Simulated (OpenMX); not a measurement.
## A series of single points on AlFe

System: AlFe (Pm-3m, 2 atoms in the cell).
Method: Kohn-Sham DFT of a periodic cell, PBE, OpenMX 2013 PBE set, spin-polarised (OpenMX 3.8.5).

The 6 runs differ only in the geometry, by an even scaling of the cell at fixed fractional positions. The structure derives from an entry of the Crystallography Open Database.

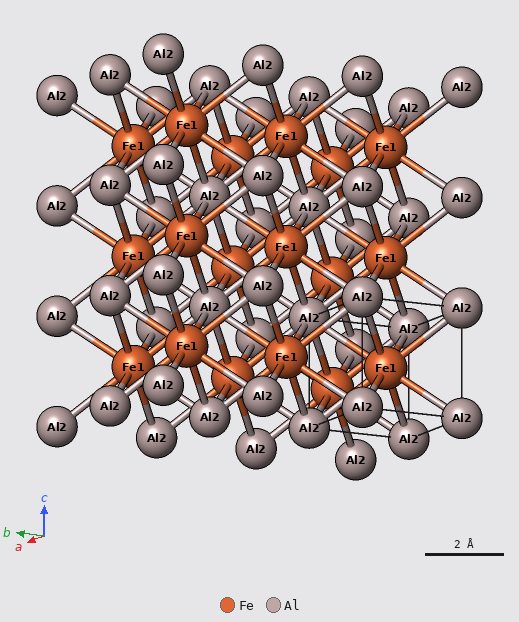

Figure 1. The structure of run 4 (ball-and-stick view of the cell of the calculation, repeated 2 × 3 × 3, seen at an oblique angle; atoms are numbered from 1 in the order of the input). An atom can appear more than once, as a periodic image.

### Input of run 4
```
System.CurrrentDirectory             ./
System.Name                          AlFe
DATA.PATH                            ./DFT_DATA13
level.of.stdout                      1
level.of.fileout                     1
Species.Number                       2
<Definition.of.Atomic.Species
  Fe  Fe6.0H-s2p2d1          Fe_PBE13H
  Al  Al7.0-s2p1d1           Al_PBE13
Definition.of.Atomic.Species>

Atoms.Number                         2
Atoms.SpeciesAndCoordinates.Unit     FRAC
<Atoms.SpeciesAndCoordinates
    1  Fe    0.5000000000    0.5000000000    0.5000000000   9.500  6.500
    2  Al    0.0000000000    0.0000000000    0.0000000000   1.500  1.500
Atoms.SpeciesAndCoordinates>

Atoms.UnitVectors.Unit               Ang
<Atoms.UnitVectors
     2.9100000000    0.0000000000    0.0000000000
     0.0000000000    2.9100000000    0.0000000000
     0.0000000000    0.0000000000    2.9100000000
Atoms.UnitVectors>

scf.XcType                           GGA-PBE
scf.SpinPolarization                 on
scf.ElectronicTemperature            580.226
scf.energycutoff                     500.0
scf.maxIter                          160
scf.EigenvalueSolver                 band
scf.Kgrid                            9 9 9
scf.Mixing.Type                      rmm-diisk
scf.Init.Mixing.Weight               0.01
scf.Min.Mixing.Weight                0.001
scf.Max.Mixing.Weight                0.2
scf.Mixing.History                   40
scf.Mixing.StartPulay                15
scf.criterion                        1.0e-8
scf.stress.tensor                    on
MD.Type                              nomd
Band.dispersion                      on
Band.Nkpath                          6
<Band.kpath
   16   0.000000  0.000000  0.000000    0.000000  0.500000  0.000000  G X
   16   0.000000  0.500000  0.000000    0.500000  0.500000  0.000000  X M
   22   0.500000  0.500000  0.000000    0.000000  0.000000  0.000000  M G
   27   0.000000  0.000000  0.000000    0.500000  0.500000  0.500000  G R
   22   0.500000  0.500000  0.500000    0.000000  0.500000  0.000000  R X
   16   0.500000  0.500000  0.000000    0.500000  0.500000  0.500000  M R
Band.kpath>
```

Command:
```bash
openmx AlFe.dat -nt 1 > AlFe.std
```

Run 2 has the same physical settings and fractional positions; its lattice vectors (Å) are:
```
   2.870671    0.000000    0.000000
   0.000000    2.870671    0.000000
   0.000000    0.000000    2.870671
```

### Results, with one run withheld

| run | volume per atom (Å³) | free energy per atom, from the lowest run given (meV) |
| --- | --- | --- |
| 1 | 11.582 | 11.72 |
| 2 | 11.828 | ? |
| 3 | 12.075 | 0.00 |
| 4 | 12.321 | 2.33 |
| 5 | 12.568 | 9.67 |
| 6 | 12.814 | 21.70 |

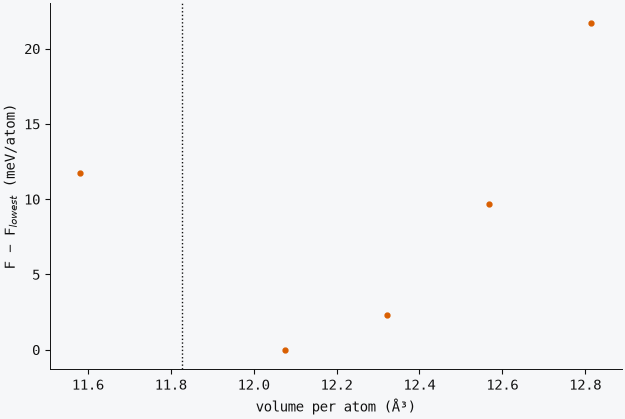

Figure 2. Free energy per atom of the runs given; the dotted line marks run 2.

What should run 2 give?

A cubic polynomial in V^(−2/3) (the Birch–Murnaghan form), fitted to the 5 runs given, misses them by at most 0.01 meV per atom. With x = V^(−2/3) − 0.18808 Å⁻², it reads F = 1.2669 − 1438.1 x + 4.1045e+05 x² − 2.0327e+06 x³ (meV per atom). At run 2 it gives 3.03 meV per atom, and the run itself gives 2.96. The fit has its minimum at 12.088 Å³ per atom, where V d²F/dV² gives 170 GPa: the bulk modulus at this level, since symmetry fixes the shape and the positions.

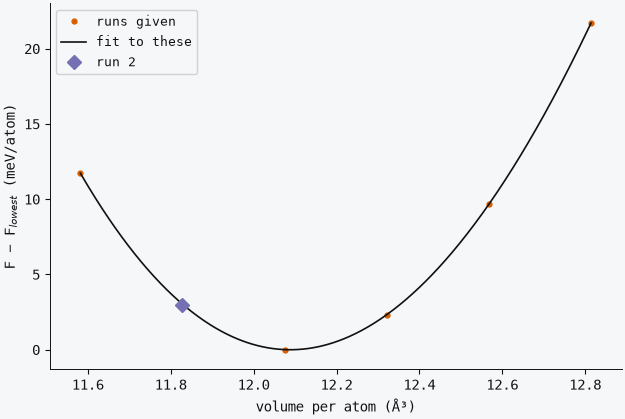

Figure 3. The fit and the withheld run.

### Some lines of the output (run 2)
```
[...]
  Cell_Volume =    159.641833595211 (Bohr^3)
        Total energy (Hartree) at MD = 1
   kloop=0
   kloop=1
   kloop=364
```

Notes: With a small basis of atomic orbitals these values can differ much from converged plane-wave results.

Wall time of the runs with 2 atoms in the input: PBE single point (5 runs), 3.7 to 6.8 min each; PBE band structure, 5.9 min. They ran on one thread of Intel Xeon Platinum 8559C (Emerald Rapids). This isn't a like-for-like benchmark. The hosts were shared with other jobs, which can slow a run.
